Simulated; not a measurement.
**Charge state 0 of H_i (6-fold void) in NaZnF3 (Pnma)**

How does the lattice of NaZnF3 (Pnma) respond to H_i (6-fold void) at charge 0, and which states lie at the filling edge? The model is a cell of 80 host atoms with 1 H put in.

Program: an electronic-structure code. Level of theory: plane-wave PAW DFT, PBEsol; relaxation and single points of a defect supercell. Results are calculated unless marked as measured.

### 1. Starting point

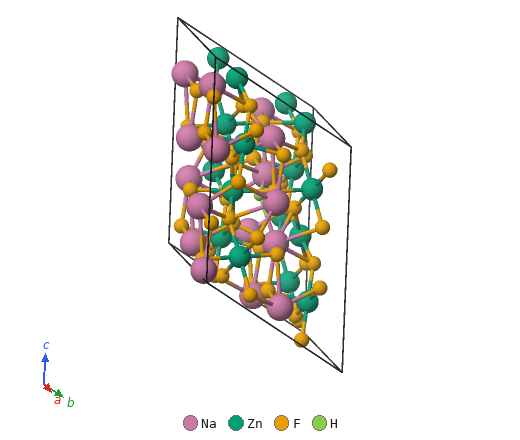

The starting structure, seen slightly off an axis (sodium pink, zinc teal, fluorine orange, hydrogen green).

The cell holds 81 atoms: 16 Na, 16 Zn, 48 F and 1 H. Its edges and angles: a = 10.980 Å, b = 10.980 Å, c = 10.980 Å, α = 118.7°, β = 90.2°, γ = 121.1°. It derives from NaZnF3 (space group Pnma). Nearest the centre at fractional (0.241, 0.451, 0.559): H81 at 0.00 Å, F50 at 1.88 Å, F65 at 1.89 Å, F53 at 1.93 Å, F74 at 1.94 Å, Na14 at 1.96 Å, Zn21 at 2.03 Å, Na6 at 2.51 Å.

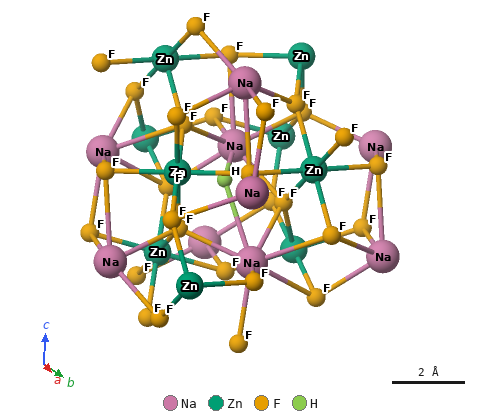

The atoms within 5 Å of the centre.

Known beforehand: the electronic dielectric constant, 2.34, and the static one, (8.15, 14.76, 7.91), computed on the host (DFPT, PBEsol).

The cell's shortest repeat is 10.8 Å.

Spin is on, and the cell's moment is fixed at 1 μB.

### 2. Relaxing the atoms, PBEsol

Each atom starts 0.08 Å or so off its site in a random direction. Forces are taken at the zone centre alone. The electron count is odd, so at least one spin is unpaired; this run locks the moment at 1 μB.

Contents of q0_M1.relax/input.yaml:

```yaml
crystal:
  lattice:
    - [-5.59544972, 7.75393959, 5.39792223]
    - [5.59544972, -7.75393959, 5.39792223]
    - [5.59544972, 7.75393959, -5.39792223]
  atoms:
    - { symbol: Na, position: [0.38315292, 0.47914882, 0.8459959] }
    - { symbol: Na, position: [0.38315292, 0.97914882, 0.3459959] }
    - { symbol: Na, position: [0.88315292, 0.47914882, 0.3459959] }
    - { symbol: Na, position: [0.88315292, 0.97914882, 0.8459959] }
    - { symbol: Na, position: [0.38315292, 0.03715702, 0.9040041] }
    - { symbol: Na, position: [0.38315292, 0.53715702, 0.4040041] }
    - { symbol: Na, position: [0.88315292, 0.03715702, 0.4040041] }
    - { symbol: Na, position: [0.88315292, 0.53715702, 0.9040041] }
    - { symbol: Na, position: [0.11684708, 0.46284298, 0.0959959] }
    - { symbol: Na, position: [0.11684708, 0.96284298, 0.5959959] }
    - { symbol: Na, position: [0.61684708, 0.46284298, 0.5959959] }
    - { symbol: Na, position: [0.61684708, 0.96284298, 0.0959959] }
    - { symbol: Na, position: [0.11684708, 0.02085118, 0.1540041] }
    - { symbol: Na, position: [0.11684708, 0.52085118, 0.6540041] }
    - { symbol: Na, position: [0.61684708, 0.02085118, 0.6540041] }
    - { symbol: Na, position: [0.61684708, 0.52085118, 0.1540041] }
    - { symbol: Zn, position: [0.0, 0.25, 0.75] }
    - { symbol: Zn, position: [0.0, 0.75, 0.25] }
    - { symbol: Zn, position: [0.5, 0.25, 0.25] }
    - { symbol: Zn, position: [0.5, 0.75, 0.75] }
    - { symbol: Zn, position: [0.25, 0.25, 0.5] }
    - { symbol: Zn, position: [0.25, 0.75, 0.0] }
    - { symbol: Zn, position: [0.75, 0.25, 0.0] }
    - { symbol: Zn, position: [0.75, 0.75, 0.5] }
    - { symbol: Zn, position: [0.0, 0.25, 0.25] }
    - { symbol: Zn, position: [0.0, 0.75, 0.75] }
    - { symbol: Zn, position: [0.5, 0.25, 0.75] }
    - { symbol: Zn, position: [0.5, 0.75, 0.25] }
    - { symbol: Zn, position: [0.25, 0.25, 0.0] }
    - { symbol: Zn, position: [0.25, 0.75, 0.5] }
    - { symbol: Zn, position: [0.75, 0.25, 0.5] }
    - { symbol: Zn, position: [0.75, 0.75, 0.0] }
    - { symbol: F, position: [0.07070169, 0.49810265, 0.87186043] }
    - { symbol: F, position: [0.07070169, 0.99810265, 0.37186043] }
    - { symbol: F, position: [0.57070169, 0.49810265, 0.37186043] }
    - { symbol: F, position: [0.57070169, 0.99810265, 0.87186043] }
    - { symbol: F, position: [0.37624222, 0.19884127, 0.37813957] }
    - { symbol: F, position: [0.37624222, 0.69884127, 0.87813957] }
    - { symbol: F, position: [0.87624222, 0.19884127, 0.87813957] }
    - { symbol: F, position: [0.87624222, 0.69884127, 0.37813957] }
    - { symbol: F, position: [0.42929831, 0.30115873, 0.92740095] }
    - { symbol: F, position: [0.42929831, 0.80115873, 0.42740095] }
    - { symbol: F, position: [0.92929831, 0.30115873, 0.42740095] }
    - { symbol: F, position: [0.92929831, 0.80115873, 0.92740095] }
    - { symbol: F, position: [0.12375778, 0.00189735, 0.82259905] }
    - { symbol: F, position: [0.12375778, 0.50189735, 0.32259905] }
    - { symbol: F, position: [0.62375778, 0.00189735, 0.32259905] }
    - { symbol: F, position: [0.62375778, 0.50189735, 0.82259905] }
    - { symbol: F, position: [0.42929831, 0.00189735, 0.12813957] }
    - { symbol: F, position: [0.42929831, 0.50189735, 0.62813957] }
    - { symbol: F, position: [0.92929831, 0.00189735, 0.62813957] }
    - { symbol: F, position: [0.92929831, 0.50189735, 0.12813957] }
    - { symbol: F, position: [0.12375778, 0.30115873, 0.62186043] }
    - { symbol: F, position: [0.12375778, 0.80115873, 0.12186043] }
    - { symbol: F, position: [0.62375778, 0.30115873, 0.12186043] }
    - { symbol: F, position: [0.62375778, 0.80115873, 0.62186043] }
    - { symbol: F, position: [0.07070169, 0.19884127, 0.07259905] }
    - { symbol: F, position: [0.07070169, 0.69884127, 0.57259905] }
    - { symbol: F, position: [0.57070169, 0.19884127, 0.57259905] }
    - { symbol: F, position: [0.57070169, 0.69884127, 0.07259905] }
    - { symbol: F, position: [0.37624222, 0.49810265, 0.17740095] }
    - { symbol: F, position: [0.37624222, 0.99810265, 0.67740095] }
    - { symbol: F, position: [0.87624222, 0.49810265, 0.67740095] }
    - { symbol: F, position: [0.87624222, 0.99810265, 0.17740095] }
    - { symbol: F, position: [0.17799203, 0.28381462, 0.35582259] }
    - { symbol: F, position: [0.17799203, 0.78381462, 0.85582259] }
    - { symbol: F, position: [0.67799203, 0.28381462, 0.85582259] }
    - { symbol: F, position: [0.67799203, 0.78381462, 0.35582259] }
    - { symbol: F, position: [0.17799203, 0.32216944, 0.89417741] }
    - { symbol: F, position: [0.17799203, 0.82216944, 0.39417741] }
    - { symbol: F, position: [0.67799203, 0.32216944, 0.39417741] }
    - { symbol: F, position: [0.67799203, 0.82216944, 0.89417741] }
    - { symbol: F, position: [0.32200797, 0.17783056, 0.10582259] }
    - { symbol: F, position: [0.32200797, 0.67783056, 0.60582259] }
    - { symbol: F, position: [0.82200797, 0.17783056, 0.60582259] }
    - { symbol: F, position: [0.82200797, 0.67783056, 0.10582259] }
    - { symbol: F, position: [0.32200797, 0.21618538, 0.64417741] }
    - { symbol: F, position: [0.32200797, 0.71618538, 0.14417741] }
    - { symbol: F, position: [0.82200797, 0.21618538, 0.14417741] }
    - { symbol: F, position: [0.82200797, 0.71618538, 0.64417741] }
  supercell: [1, 1, 1]
  defects:
    - { interstitial: { symbol: H, position: [0.241095, 0.45083, 0.559345] } }
basis:
  ecutwfc: 420
  xc_grid: 2
hamiltonian:
  xc: pbesol
kpoints:
  mp_grid: { grid: [1, 1, 1] }
magnetization:
  spin_polarized: true
  initial_magnetization: 1
  spin_locking: { lock_magnetization: hard }
scf:
  occupations: { method: fixed }
  max_iter: 100
output:
  forces: true
  charged_corrections: { epsilon: 2.34, static_epsilon: [8.15, 14.76, 7.91] }
relax:
  f_tol: 0.02
  max_steps: 80
  random_displacement: { amplitude: 0.08, seed: 8255 }
checkpoint:
  write: "../q0_M1.relax.run"
  compress: false
  write_wavefunctions: true
  write_every: 100000
```

Started as:

```console
> dft run input.yaml --threads 4 --pin off --max-ram 6594MiB --backend cpu --events-out ev --progress --plain --runs-dir out
```

Numbers of over 12 decimals in the logs are rounded to 6 here.

Output:

```text
[... repeated set-up lines and file paths are left out, and long positions are rounded to six places ...]
Engine: dft, aarch64-unknown-linux-gnu
Pseudopotentials: kind: paw
Pseudopotential: Na, paw, valence charge 9, recommended cutoff 420 eV (normal), Na.paw
Pseudopotential: Zn, paw, valence charge 12, recommended cutoff 420 eV (normal), Zn.paw
Pseudopotential: F, paw, valence charge 7, recommended cutoff 420 eV (normal), F.paw
Pseudopotential: H, paw, valence charge 1, recommended cutoff 420 eV (normal), H.paw
Functional definition: PBEsol
  exchange = pbesol_x
  correlation = pbesol_c
Crystal: 81 atoms, lattice volume = 936.794 Å³
Basis set: ecut = 420 eV, 18313 PW (Γ), exchange–correlation on 150×150×150 points (8 copies of the dense FFT grid, shifted against one another)
Bands: 418, of which v1, the nominal top of the filled ones, is band 337 counted from 1 (336 counted from 0)
Symmetry: 1 space group operations
k-points: 1
Non-local potential: Na, projectors of the file, l = 0: 3, l = 1: 2, l = 2: 1
Non-local potential: Zn, projectors of the file, l = 0: 2, l = 1: 2, l = 2: 3, l = 3: 1
Non-local potential: F, projectors of the file, l = 0: 2, l = 1: 2, l = 2: 1
Non-local potential: H, projectors of the file, l = 0: 2, l = 1: 1
PAW form: soft (Blöchl's): semilocal exchange-correlation on the pseudo side does not see the compensation charge
PAW frozen core: Na, regenerated for the run's functional, and the local potential with it (the file was generated under x = pbe(κ = 0.804, μ = 0.219515), c = pbe(β = 0.066725))
PAW frozen core: Zn, regenerated for the run's functional, and the local potential with it (the file was generated under x = pbe(κ = 0.804, μ = 0.219515), c = pbe(β = 0.066725))
PAW frozen core: F, regenerated for the run's functional, and the local potential with it (the file was generated under x = pbe(κ = 0.804, μ = 0.219515), c = pbe(β = 0.066725))
PAW one-centre angular grid: Na, 110 points (default); XC on 64 Gauss nodes
PAW one-centre angular grid: Zn, 590 points (default); XC on 64 Gauss nodes
PAW one-centre angular grid: F, 110 points (default); XC on 64 Gauss nodes
PAW one-centre angular grid: H, 110 points (default); XC on 64 Gauss nodes
Initial density: superposition of atomic densities (chi_scale 0.1, normalization cell, long waves kept (reshape's long-wave potential 0.08 eV rms))
Starting moments: Σ|m| = 1 μB on 81 of 81 sites
Initial wavefunctions: pseudopotential atomic-orbital guess
Functional: x = pbesol(κ = 0.804, μ = 0.123457), c = pbesol(β = 0.046)
SCF iter   1: F=—  HF=-114701.782313 eV  |F-HF|=—  |Δ(HF+E_count)|=         —  Δρ=9.84e-2 (↑9.71e-2 ↓9.84e-2)  dr2=2.40e2  dr2_m=1.06e-1  M=1.000 μB ∫|m|=1.008 μB  β_m=0.30  ethr=3.10e-3  ⟨swp⟩=5.0  Hψ=2430  notcnv=0  defer=154
preconditioner: auto → Resta (q_TF=auto, 2.582 Å⁻¹)  ε∞=3.3  [insulator: Δε(μ)=1.100 eV  Ē_g=20.245 eV  n_scr=278 (ndim 8)  ℏωp=30.7 eV  f_vac=0.014  ε∞_Penn≈3.3]
spin=Collinear: Resta preconditioning applied to the charge; magnetization (m = ρ↑ − ρ↓) channel mixes plain (no charge-response kernel on spin).
SCF iter   2: F=—  HF=-114631.967107 eV  |F-HF|=—  |Δ(HF+E_count)|=    6.98e1  Δρ=4.48e-2 (↑4.39e-2 ↓4.48e-2)  dr2=5.56e1  dr2_m=1.73e-1  M=1.000 μB ∫|m|=1.014 μB  β_m=0.40  ethr=3.10e-3  ⟨swp⟩=3.0  Hψ=1554  notcnv=0  defer=158
SCF iter   3: F=—  HF=-114610.587231 eV  |F-HF|=—  |Δ(HF+E_count)|=    2.14e1  Δρ=1.58e-2 (↑1.54e-2 ↓1.58e-2)  dr2=8.96e0  dr2_m=6.25e-2  M=1.000 μB ∫|m|=1.021 μB  β_m=0.58  ethr=3.10e-3  ⟨swp⟩=2.0  Hψ=1547  notcnv=0  defer=157
SCF iter   4: F=—  HF=-114606.091623 eV  |F-HF|=—  |Δ(HF+E_count)|=    4.50e0  Δρ=4.01e-3 (↑3.98e-3 ↓4.01e-3)  dr2=6.52e-1  dr2_m=5.93e-3  M=1.000 μB ∫|m|=1.031 μB  β_m=0.75  ethr=1.33e-3  ⟨swp⟩=2.0  Hψ=1449  notcnv=0  defer=157
SCF iter   5: F=—  HF=-114606.140848 eV  |F-HF|=—  |Δ(HF+E_count)|=   4.92e-2  Δρ=3.72e-3 (↑3.72e-3 ↓3.58e-3)  dr2=2.99e-1  dr2_m=2.86e-4  M=1.000 μB ∫|m|=1.034 μB  β_m=0.68  ethr=9.69e-5  ⟨swp⟩=3.0  Hψ=1327  notcnv=0  defer=159
SCF iter   6: F=—  HF=-114606.067405 eV  |F-HF|=—  |Δ(HF+E_count)|=   7.34e-2  Δρ=6.55e-4 (↑6.03e-4 ↓6.55e-4)  dr2=1.43e-2  dr2_m=4.65e-5  M=1.000 μB ∫|m|=1.033 μB  β_m=0.69  ethr=4.44e-5  ⟨swp⟩=3.0  Hψ=1329  notcnv=0  defer=159
SCF iter   7: F=—  HF=-114606.066257 eV  |F-HF|=—  |Δ(HF+E_count)|=   1.15e-3  Δρ=2.00e-4 (↑1.99e-4 ↓2.00e-4)  dr2=1.20e-3  dr2_m=3.51e-6  M=1.000 μB ∫|m|=1.033 μB  β_m=0.85  ethr=2.12e-6  ⟨swp⟩=2.0  Hψ=1497  notcnv=0  defer=159
SCF iter   8: F=—  HF=-114606.069289 eV  |F-HF|=—  |Δ(HF+E_count)|=   3.03e-3  Δρ=2.29e-4 (↑2.25e-4 ↓2.29e-4)  dr2=1.07e-3  dr2_m=7.77e-7  M=1.000 μB ∫|m|=1.033 μB  β_m=0.69  ethr=1.78e-7  ⟨swp⟩=2.0  Hψ=1326  notcnv=0  defer=159
SCF iter   9: F=—  HF=-114606.069011 eV  |F-HF|=—  |Δ(HF+E_count)|=   2.78e-4  Δρ=3.01e-5 (↑3.01e-5 ↓2.95e-5)  dr2=2.77e-5  dr2_m=5.42e-8  M=1.000 μB ∫|m|=1.033 μB  β_m=0.82  ethr=1.58e-7  ⟨swp⟩=2.0  Hψ=1324  notcnv=0  defer=159
SCF iter  10: F=—  HF=-114606.069031 eV  |F-HF|=—  |Δ(HF+E_count)|=   1.99e-5  Δρ=2.33e-5 (↑2.33e-5 ↓2.33e-5)  dr2=1.14e-5  dr2_m=4.69e-9  M=1.000 μB ∫|m|=1.033 μB  β_m=0.68  ethr=1.49e-9  ⟨swp⟩=4.0  Hψ=2572  notcnv=0
SCF iter  11: F=-114606.069027 eV  HF=-114606.069027 eV  |F-HF|=3.18e-7  |Δ(HF+E_count)|=   4.07e-6  Δρ=7.57e-6 (↑7.57e-6 ↓7.49e-6)  dr2=1.94e-6  dr2_m=4.16e-9  M=1.000 μB ∫|m|=1.033 μB  ethr=1.49e-9  ⟨swp⟩=4.0  Hψ=2170  notcnv=0
SCF 1 converged in 11 iterations: F = -114606.069027 eV  dr2 = 1.94e-6
  greatest PAW one-centre occupation: 0.999 electrons in one spin orbital (limit 2), on the Na atom at site 13 (counted from 0), in its partial waves of l = 0
relax step   1: F+E_penalty+E_count = -114606.06902703 eV  Δ(F+E_penalty+E_count) = +0.000e0 eV  max|allowed force component| = 1.226e0 eV/Å  Δτ_max = 0.0000 Å  (11 SCF iters, dr2 threshold 1.00e-5 eV, accepted)
[... the SCF cycles and remarks between the steps are left out from here to the last step ...]
relax step   2: F+E_penalty+E_count = -114607.04920025 eV  Δ(F+E_penalty+E_count) = -9.802e-1 eV  max|allowed force component| = 7.314e-1 eV/Å  Δτ_max = 0.0809 Å  (6 SCF iters, dr2 threshold 9.40e-5 eV, accepted)
relax step   3: F+E_penalty+E_count = -114607.74538273 eV  Δ(F+E_penalty+E_count) = -6.962e-1 eV  max|allowed force component| = 1.535e-1 eV/Å  Δτ_max = 0.2000 Å  (7 SCF iters, dr2 threshold 3.34e-5 eV, accepted)
relax step   4: F+E_penalty+E_count = -114607.77024270 eV  Δ(F+E_penalty+E_count) = -2.486e-2 eV  max|allowed force component| = 7.760e-2 eV/Å  Δτ_max = 0.0623 Å  (8 SCF iters, dr2 threshold 1.47e-6 eV, accepted)
relax step   5: F+E_penalty+E_count = -114607.77816585 eV  Δ(F+E_penalty+E_count) = -7.923e-3 eV  max|allowed force component| = 4.587e-2 eV/Å  Δτ_max = 0.0515 Å  (9 SCF iters, accepted)
relax step   6: F+E_penalty+E_count = -114607.77965375 eV  Δ(F+E_penalty+E_count) = -1.488e-3 eV  max|allowed force component| = 1.952e-2 eV/Å  Δτ_max = 0.0297 Å  (7 SCF iters, dr2 threshold 5.38e-7 eV, accepted)
relax step   7: F+E_penalty+E_count = -114607.77965377 eV  Δ(F+E_penalty+E_count) = -2.260e-8 eV  max|allowed force component| = 1.941e-2 eV/Å  Δτ_max = 0.0000 Å  (3 SCF iters, accepted)
SCF iter   1: F=—  HF=-114607.778848 eV  |F-HF|=—  |Δ(HF+E_count)|=         —  Δρ=8.91e-4 (↑8.91e-4 ↓8.30e-4)  dr2=9.87e-3  dr2_m=1.56e-3  M=1.000 μB ∫|m|=1.033 μB  β_m=0.30  ethr=1.31e-5  ⟨swp⟩=5.0  Hψ=1746  notcnv=0  defer=159
SCF iter   2: F=—  HF=-114607.778785 eV  |F-HF|=—  |Δ(HF+E_count)|=   6.35e-5  Δρ=6.28e-4 (↑6.28e-4 ↓5.72e-4)  dr2=4.81e-3  dr2_m=8.28e-4  M=1.000 μB ∫|m|=1.033 μB  β_m=0.63  ethr=1.47e-6  ⟨swp⟩=2.0  Hψ=1120  notcnv=0  defer=159
SCF iter   3: F=—  HF=-114607.779198 eV  |F-HF|=—  |Δ(HF+E_count)|=   4.14e-4  Δρ=8.43e-5 (↑8.43e-5 ↓7.33e-5)  dr2=1.47e-4  dr2_m=7.44e-6  M=1.000 μB ∫|m|=1.033 μB  β_m=0.63  ethr=7.14e-7  ⟨swp⟩=3.0  Hψ=1279  notcnv=0  defer=159
SCF iter   4: F=—  HF=-114607.779177 eV  |F-HF|=—  |Δ(HF+E_count)|=   2.13e-5  Δρ=3.54e-5 (↑3.37e-5 ↓3.54e-5)  dr2=3.58e-5  dr2_m=1.68e-6  M=1.000 μB ∫|m|=1.033 μB  β_m=0.69  ethr=2.19e-8  ⟨swp⟩=2.0  Hψ=1330  notcnv=0  defer=146
SCF iter   5: F=—  HF=-114607.780255 eV  |F-HF|=—  |Δ(HF+E_count)|=   1.08e-3  Δρ=1.93e-5 (↑1.93e-5 ↓1.90e-5)  dr2=1.00e-5  dr2_m=2.69e-7  M=1.000 μB ∫|m|=1.033 μB  β_m=0.67  ethr=5.32e-9  ⟨swp⟩=2.0  Hψ=1139  notcnv=0  defer=146
SCF iter   6: F=—  HF=-114607.780253 eV  |F-HF|=—  |Δ(HF+E_count)|=   1.55e-6  Δρ=5.39e-6 (↑4.84e-6 ↓5.39e-6)  dr2=1.18e-6  dr2_m=1.59e-8  M=1.000 μB ∫|m|=1.033 μB  β_m=0.66  ethr=1.49e-9  ⟨swp⟩=2.0  Hψ=1320  notcnv=0  defer=146
SCF iter   7: F=—  HF=-114607.780253 eV  |F-HF|=—  |Δ(HF+E_count)|=   9.62e-8  Δρ=1.86e-6 (↑1.64e-6 ↓1.86e-6)  dr2=1.42e-7  dr2_m=4.33e-9  M=1.000 μB ∫|m|=1.033 μB  β_m=0.82  ethr=1.75e-10  ⟨swp⟩=2.0  Hψ=1235  notcnv=0  defer=146
SCF iter   8: F=-114607.780253 eV  HF=-114607.780253 eV  |F-HF|=3.07e-8  |Δ(HF+E_count)|=   7.42e-8  Δρ=1.43e-6 (↑1.33e-6 ↓1.43e-6)  dr2=4.38e-8  dr2_m=3.87e-10  M=1.000 μB ∫|m|=1.033 μB  ethr=1.49e-11  ⟨swp⟩=3.5  Hψ=2157  notcnv=0
SCF 8 converged in 8 iterations: F = -114607.780253 eV  dr2 = 4.38e-8
relax step   8: F+E_penalty+E_count = -114607.78025302 eV  Δ(F+E_penalty+E_count) = -5.992e-4 eV  max|allowed force component| = 1.631e-2 eV/Å  Δτ_max = 0.0295 Å  (8 SCF iters, accepted)
NSCF: frozen V_eff on 1 k-points
the band table was solved once a step of the walk had ended and its energy, with any forces and stress, was formed, with the checks that follow a solve (3082 applications of the Hamiltonian). They found nothing against the state; [...]
SCF converged after 8 iterations
Stability checked in part: among states of this total moment the steps that led to this state did not find it unstable. No probe was made; neither looks for a lower state of another moment (fixed_total_moment; see scf.lower_state_search)
Magnetization: 1.0000 μB (337.0000 up, 336.0000 down)
Absolute magnetization: 1.0375 μB (∫|ρ↑−ρ↓|, with the PAW one-centre terms)
Spin contamination: 0.0030 ħ² per cell (⟨S²⟩ above its minimum at these occupations)
Per-site moments (μB) at R_I (Å): [(6.950201244814625e-5, 0.936412), (7.419324612226374e-5, 0.940280), (5.500658586205623e-5, 0.938671), [... 78 left out ...]
Free energy (F): -114607.780253 eV
Harris-Foulkes:  -114607.780253 eV  (|F-HF|=3.07e-8)
Internal energy: -114607.780253 eV  (E = F + TS)
E sigma→0 (E₀):  -114607.780253 eV
Fermi energy:    4.838467 (↑ 4.838467, ↓ 3.374709) eV
--- Per-component energies (eV) ---
  E_band       = -4489.018592
  E_kinetic    = 13952.212160
  E_local      = -72537.559079  (includes V_loc(G=0)·N_el)
  E_nonlocal   = 15411.869766
  E_hartree    = 27769.418604
  E_xc         = -6545.385847
  E_vxc        = -6487.393892  (∫ρ·V_xc dr)
  E_paw        = -42151.456381  (= ΣΔE_a)
  E_vpaw       = -10367.068183  (= ΣTr[D̂ρ^β])
  E_aug_tail   = 0.090996  (compensation charges beyond the density's cutoff)
  E_ewald      = -50522.640498
  E_core_change = 15.670026  (= ΣΔE_core)
  E_smearing   = -0.000000  (= −TS)
  E_closure    = 0.000000  (closes the sum)
  Σ components = -114607.780253   (vs F -114607.780253, Δ=0.00e0)
--- Forces (eV/Å), atoms counted from 1 ---
  atom   1  Na    -0.00129640     0.00005840    -0.00127933
  atom   2  Na     0.00110479    -0.00029520     0.00048449
  [... 3 atoms left out ...]
  atom   6  Na     0.00178148     0.00142000    -0.00627622
  [... 7 atoms left out ...]
  atom  14  Na     0.00436572    -0.00227081     0.00053837
  [... 5 atoms left out ...]
  atom  20  Zn    -0.00242211     0.00000167     0.00064158
  atom  21  Zn    -0.01631085     0.00593069     0.00134115
  [... 21 atoms left out ...]
  atom  43  F      0.00241816     0.00077372    -0.00286502
  [... 6 atoms left out ...]
  atom  50  F      0.00456317    -0.00254770     0.00034678
  [... 2 atoms left out ...]
  atom  53  F      0.00325867    -0.00005454    -0.00314226
  [... 11 atoms left out ...]
  atom  65  F      0.00203322    -0.00212168     0.00079016
  [... 8 atoms left out ...]
  atom  74  F     -0.00117337     0.00085965     0.00197875
  [... 6 atoms left out ...]
  atom  81  H      0.00373799    -0.00440663     0.00394026
  max |Σ_I F_I| component: 4.98e-5 eV/Å
--- Band table (eV) ---
  k-point 0 ↑: bands = ["-44.7332", "-44.7297", "-44.6792", "-44.6699", [... 410 left out ...] "16.9889", "17.0208", "17.1066", "17.1690"]
  k-point 0 ↓: bands = ["-44.7296", "-44.7287", "-44.6791", "-44.6698", [... 410 left out ...] "17.0108", "17.0430", "17.1197", "17.1915"]
--- Relaxed structure (8 steps of the walk, 8 accepted, 0 SCFs on fresh bases) ---
  F+E_penalty+E_count = -114607.78025302 eV   max|allowed force component| = 1.631e-2 eV/Å
  atoms:
    - { symbol: Na, position: [0.382861, 0.478353, 0.847328] }
    - { symbol: Na, position: [0.382556, 0.980479, 0.346833] }
    [... 3 atoms left out ...]
    - { symbol: Na, position: [0.385577, 0.543034, 0.399230] }
    [... 7 atoms left out ...]
    - { symbol: Na, position: [0.108299, 0.523075, 0.660925] }
    [... 5 atoms left out ...]
    - { symbol: Zn, position: [0.502021, 0.751032, 0.752662] }
    - { symbol: Zn, position: [0.254081, 0.257244, 0.501198] }
    [... 21 atoms left out ...]
    - { symbol: F, position: [0.932026, 0.300269, 0.427792] }
    [... 6 atoms left out ...]
    - { symbol: F, position: [0.449345, 0.511161, 0.644983] }
    [... 2 atoms left out ...]
    - { symbol: F, position: [0.117150, 0.292811, 0.623509] }
    [... 11 atoms left out ...]
    - { symbol: F, position: [0.181233, 0.273003, 0.331051] }
    [... 8 atoms left out ...]
    - { symbol: F, position: [0.323150, 0.681854, 0.609535] }
    [... 6 atoms left out ...]
    - { symbol: H, position: [0.244151, 0.436068, 0.539800] }
```

It took 2.5 min on 4 threads of Arm Neoverse V2, shared host; peak memory 2.5 GiB.

(Continued in part 2 of 2.)

[Logs are printed without paths, hosts, clocks, repeated set-up lines and the standing remarks that a program may print on its own settings, such as how far it seeks lower states.]

[Hosts, paths, dates, database ids (printed as entryN), source tags and the programs' standing remarks are cut or masked in the printed files.]

[A defect's name tells the site on which it was built; relaxed atoms can leave that site.]

[For some hosts the program warned that the k-mesh of the response run may be too coarse for force constants and the static dielectric constant; such warnings are not shown here.]
